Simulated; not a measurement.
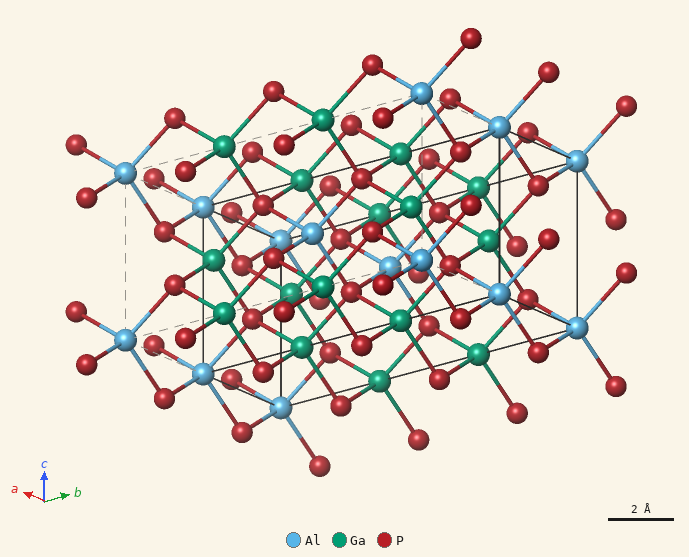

The figure gives a ball-and-stick picture of the atoms, viewed from a general direction. A 2×1×1 array of cells is drawn; the conventional unit cell has the solid edges. Some atoms of the next cells are drawn as well.

AlGa2P3, space group Imm2 (No. 44), a = 3.90 Å, b = 11.68 Å, c = 5.51 Å, α = 90.00°, β = 90.00°, γ = 90.00°.

Calculation details: DFT PBE, scalar-relativistic, plane waves, PAW; E_cut = 420 eV, k-points about 0.21 Å⁻¹ apart, Gaussian smearing of 0.02 eV, no spin polarisation.

**What is the electronic character?**

A semiconductor at this level, with a gap of 1.68 eV.

**Which way would the volume go on relaxing?**

The computed pressure is 0.0 GPa, close to zero.

The cell started as a structure listed in the Materials Project, with elements exchanged, so it need not be a known form of the compound. Earlier steps of the study may have refined or changed the cell and positions. It was run through an electronic-structure code as a DFT input.

Run time: the run behind this (6 atoms in its input, 3 SCF iterations) took 46 s of wall time on one thread of Intel Xeon 6975P-C (Granite Rapids), with a peak memory of 0.57 GiB. The host was shared, so the time is rough. The program was a development build.
